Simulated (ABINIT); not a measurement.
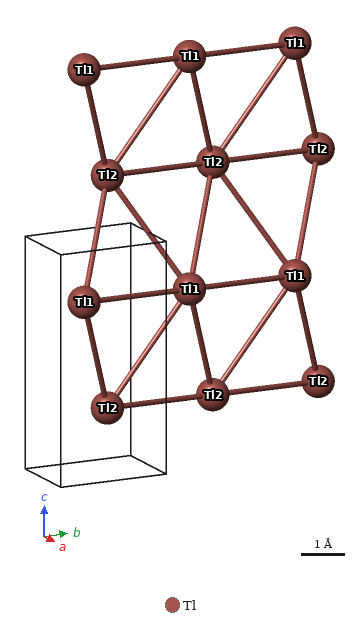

**Figure 1.** The structure as given in the input (ball-and-stick view of the cell of the calculation, repeated 1 × 3 × 2, seen slightly off an axis; atoms are numbered from 1 in the order of the input). An atom can appear more than once, as a periodic image. Near neighbours in the periodic cell (some may lie outside the picture): Tl has 12 Tl at 3.41 to 3.46 Å.

Tl: positron calculation (part 1 of 2)

Tl (P6₃/mmc, 2 atoms in the cell), computed with Kohn-Sham DFT of a periodic cell, LDA, JTH PAW LDA v2.0, no spin polarisation (ABINIT 10.8.3).

The structure derives from an entry of the Crystallography Open Database.

**The input**
```
# Datasets
ndtset 2

# Pseudopotentials
pp_dirpath "./"
pseudos "Tl.LDA_PW-JTH.xml"

# Structure
acell 3*1.0 Angstrom
rprim
     3.4560000000     0.0000000000     0.0000000000
    -1.7280000000     2.9929837955     0.0000000000
     0.0000000000     0.0000000000     5.5250000000
ntypat 1
znucl 81
natom 2
typat 1 1
xred
            2/3            1/3            3/4
            1/3            2/3            1/4

# Plane-wave basis
ecut 19.0
pawecutdg 38.0

# Exchange and correlation
ixc 7

# SCF cycle
nstep 80

# Output
iomode 3
prteig 0
prtebands 0
prtwf 0

# Dataset 1: electrons
kptopt1 1
ngkpt1 6 6 4
nshiftk1 1
shiftk1 0.0 0.0 0.0
nband1 17
occopt1 7
tsmear1 0.2 eV
tolvrs1 1.0e-10
prtden1 1

# Dataset 2: positron in the electrons' density
positron2 1
ixcpositron2 11
getden2 1
kptopt2 0
nkpt2 1
kpt2 0.0 0.0 0.0
nband2 1
occopt2 2
occ2 1.0
posocc2 1.0
toldfe2 1.0e-7
nline2 10
nnsclo2 2
optforces2 0
optstress2 0
prtden2 0
```

Launched with:
```bash
abinit run.abi > log 2>&1
```

**Output**
```
.Version 10.8.3 of ABINIT
 DATASET    1 : space group P6_3/m m c (#194); Bravais hP (primitive hexag.)
================================================================================
 Values of the parameters that define the memory need for DATASET  1.
     intxc =       0    ionmov =       0      iscf =      17    lmnmax =      18
     lnmax =       6     mgfft =      45  mpssoang =       3    mqgrid =    3001
     natom =       2  nloc_mem =       2    nspden =       1   nspinor =       1
    nsppol =       1      nsym =      24    n1xccc =       1    ntypat =       1
    occopt =       7   xclevel =       1
       mpw =        1546          nfft =       32805          nkpt =          21
 PAW method is used; the additional fine FFT grid is defined by:
   mgfftf=        60    nfftf =     96000
================================================================================
================================================================================

 DATASET    2 : space group P6_3/m m c (#194); Bravais hP (primitive hexag.)
================================================================================
 Values of the parameters that define the memory need for DATASET  2.
     intxc =       0    ionmov =       0      iscf =      17    lmnmax =      18
     lnmax =       6     mgfft =      45  mpssoang =       3    mqgrid =    3001
     natom =       2  nloc_mem =       2    nspden =       1   nspinor =       1
    nsppol =       1      nsym =      24    n1xccc =       1    ntypat =       1
    occopt =       2   xclevel =       1
       mpw =         773          nfft =       32805          nkpt =           1
 PAW method is used; the additional fine FFT grid is defined by:
   mgfftf=        60    nfftf =     96000
================================================================================
================================================================================

--------------------------------------------------------------------------------
------------- Echo of variables that govern the present computation ------------
--------------------------------------------------------------------------------
 -outvars: echo values of preprocessed input variables --------
            acell      1.8897261259E+00  1.8897261259E+00  1.8897261259E+00 Bohr
              amu      2.04383300E+02
             ecut      1.90000000E+01 Hartree
           getden1          0
           getden2          1
              ixc           7
      ixcpositron1          1
      ixcpositron2         11
           jdtset        1    2
           kptopt1          1
           kptopt2          0
         kptrlatt        6    0    0      0    6    0      0    0    4
          kptrlen1     3.91853609E+01
          kptrlen2     3.00000000E+01
            natom           2
            nband1         17
            nband2          1
           ndtset           2
            ngfft          27      27      45
          ngfftdg          40      40      60
             nkpt1         21
             nkpt2          1
            nline1          4
            nline2         10
           nnsclo1          0
           nnsclo2          2
            nstep          80
             nsym          24
           ntypat           1
           occopt1          7
           occopt2          2
        optforces1          2
        optforces2          0
        optstress1          1
        optstress2          0
        pawecutdg      3.80000000E+01 Hartree
         positron1          0
         positron2          1
           prtden1          1
           prtden2          0
        prtebands           0
           prteig           0
            prtwf           0
            rprim      3.4560000000E+00  0.0000000000E+00  0.0000000000E+00
                      -1.7280000000E+00  2.9929837955E+00  0.0000000000E+00
                       0.0000000000E+00  0.0000000000E+00  5.5250000000E+00
           shiftk1     0.00000000E+00  0.00000000E+00  0.00000000E+00
           shiftk2     5.00000000E-01  5.00000000E-01  5.00000000E-01
          spgroup         194
           toldfe1     0.00000000E+00 Hartree
           toldfe2     1.00000000E-07 Hartree
           tolvrs1     1.00000000E-10
           tolvrs2     0.00000000E+00
           tsmear1     7.34986444E-03 Hartree
           tsmear2     1.00000000E-02 Hartree
            typat      1  1
           useylm           1
           xangst      1.7280000000E+00  9.9766126517E-01  4.1437500000E+00
                       5.7540467528E-17  1.9953225303E+00  1.3812500000E+00
            xcart      3.2654467456E+00  1.8853065576E+00  7.8305526342E+00
                       1.0873572478E-16  3.7706131152E+00  2.6101842114E+00
             xred      6.6666666667E-01  3.3333333333E-01  7.5000000000E-01
                       3.3333333333E-01  6.6666666667E-01  2.5000000000E-01
            znucl       81.00000

================================================================================

 chkinp: Checking input parameters for consistency, jdtset=   1.

 chkinp: Checking input parameters for consistency, jdtset=   2.

================================================================================
== DATASET  1 ==================================================================

--- !DatasetInfo
iteration_state: {dtset: 1, }
dimensions: {natom: 2, nkpt: 21, mband: 17, nsppol: 1, nspinor: 1, nspden: 1, mpw: 1546, }
cutoff_energies: {ecut:  19.0, pawecutdg:  38.0, }
electrons: {nelect:   2.60000000E+01, charge:   0.00000000E+00, occopt:   7.00000000E+00, tsmear:   7.34986444E-03, }
meta: {optdriver: 0, ionmov: 0, optcell: 0, iscf: 17, paral_kgb: 0, }
...

 Exchange-correlation functional for the present dataset will be:
  LDA: Perdew-Wang 92 LSD fit to Ceperley-Alder data - ixc=7
  J.P.Perdew and Y.Wang, PRB 45, 13244 (1992)

 Real(R)+Recip(G) space primitive vectors, cartesian coordinates (Bohr,Bohr^-1):
 R(1)=  6.5308935  0.0000000  0.0000000  G(1)=  0.1531184  0.0884030  0.0000000
 R(2)= -3.2654467  5.6559197  0.0000000  G(2)=  0.0000000  0.1768059  0.0000000
 R(3)=  0.0000000  0.0000000 10.4407368  G(3)=  0.0000000  0.0000000  0.0957787
 Unit cell volume ucvol=  3.8566212E+02 bohr^3
 Angles (23,13,12)=  9.00000000E+01  9.00000000E+01  1.20000000E+02 degrees

 Coarse grid specifications (used for wave-functions):

 getcut: wavevector=  0.0000  0.0000  0.0000  ngfft=  27  27  45
         ecut(hartree)=     19.000   => boxcut(ratio)=   2.03089

 Fine grid specifications (used for densities):

 getcut: wavevector=  0.0000  0.0000  0.0000  ngfft=  40  40  60
         ecut(hartree)=     38.000   => boxcut(ratio)=   2.07092

--- Pseudopotential description ------------------------------------------------
- pspini: atom type   1  psp file is ./Tl.LDA_PW-JTH.xml
 Pseudopotential format is: paw10
 basis_size (lnmax)=  6 (lmn_size= 18), orbitals=   0   0   1   1   2   2
 Spheres core radius: rc_sph= 2.41559714
 Shapefunction is BESSEL type: shapef(r,l)=aa(1,l)*jl(q(1,l)*r)+aa(2,l)*jl(q(2,l)*r)
 Radius for shape functions =  2.01775809
 Compensation charge density is not taken into account in XC energy/potential

   1.10124783E+03                                ecore*ucvol(ha*bohr**3)
--------------------------------------------------------------------------------

================================================================================

--- !BeginCycle
iteration_state: {dtset: 1, }
solver: {iscf: 17, nstep: 80, nline: 4, wfoptalg: 10, }
tolerances: {tolvrs: 1.00E-10, }
...

     iter   Etot(hartree)      deltaE(h)  residm     nres2
 ETOT  1  -101.64588544754    -1.016E+02 1.455E+00 1.975E+00
 ETOT  2  -102.82703235045    -1.181E+00 1.570E-01 8.120E-01
 ETOT  3  -102.82912259805    -2.090E-03 1.623E-02 1.395E-01
 ETOT  4  -102.82945591869    -3.333E-04 3.741E-03 2.675E-02
 ETOT  5  -102.82948271947    -2.680E-05 8.399E-03 3.580E-03
 ETOT  6  -102.82948363038    -9.109E-07 1.246E-03 9.084E-04
 ETOT  7  -102.82948244635     1.184E-06 2.072E-03 3.008E-05
 ETOT  8  -102.82948264895    -2.026E-07 7.141E-04 1.321E-06
 ETOT  9  -102.82948268902    -4.007E-08 6.330E-04 9.228E-07
 ETOT 10  -102.82948269307    -4.047E-09 2.724E-04 4.689E-08
 ETOT 11  -102.82948269398    -9.155E-10 2.207E-04 4.083E-09
 ETOT 12  -102.82948269411    -1.283E-10 9.718E-05 1.019E-10
 ETOT 13  -102.82948269413    -1.872E-11 7.779E-05 4.815E-11

 At SCF step   13       nres2   =  4.81E-11 < tolvrs=  1.00E-10 =>converged.

 Cartesian components of stress tensor (hartree/bohr^3)
  sigma(1 1)=  1.25866120E-04  sigma(3 2)=  0.00000000E+00
  sigma(2 2)=  1.25866120E-04  sigma(3 1)=  0.00000000E+00
  sigma(3 3)=  6.03866026E-05  sigma(2 1)=  0.00000000E+00

--- !ResultsGS
iteration_state: {dtset: 1, }
comment   : Summary of ground state results
lattice_vectors:
- [  6.5308935,   0.0000000,   0.0000000, ]
- [ -3.2654467,   5.6559197,   0.0000000, ]
- [  0.0000000,   0.0000000,  10.4407368, ]
lattice_lengths: [   6.53089,    6.53089,   10.44074, ]
lattice_angles: [ 90.000,  90.000, 120.000, ] # degrees, (23, 13, 12)
lattice_volume:   3.8566212E+02
convergence: {deltae: -1.872E-11, res2:  4.815E-11, residm:  7.779E-05, diffor: null, }
etotal    :  -1.02829483E+02
entropy   :   0.00000000E+00
fermie    :   2.37969723E-01
cartesian_stress_tensor: # hartree/bohr^3
- [  1.25866120E-04,   0.00000000E+00,   0.00000000E+00, ]
- [  0.00000000E+00,   1.25866120E-04,   0.00000000E+00, ]
- [  0.00000000E+00,   0.00000000E+00,   6.03866026E-05, ]
pressure_GPa:  -3.0610E+00
xred      :
- [  6.6667E-01,   3.3333E-01,   7.5000E-01, Tl]
- [  3.3333E-01,   6.6667E-01,   2.5000E-01, Tl]
cartesian_forces: # hartree/bohr
- [  1.03073386E-29,  -5.95094472E-30,  -0.00000000E+00, ]
- [ -1.03073386E-29,   5.95094472E-30,  -0.00000000E+00, ]
force_length_stats: {min:   1.19018894E-29, max:   1.19018894E-29, mean:   1.19018894E-29, }
...

 Integrated electronic density in atomic spheres:
 ------------------------------------------------
 Atom  Sphere_radius  Integrated_density
    1        2.41560         10.73003764
    2        2.41560         10.73003764

================================================================================

 ----iterations are completed or convergence reached----
```
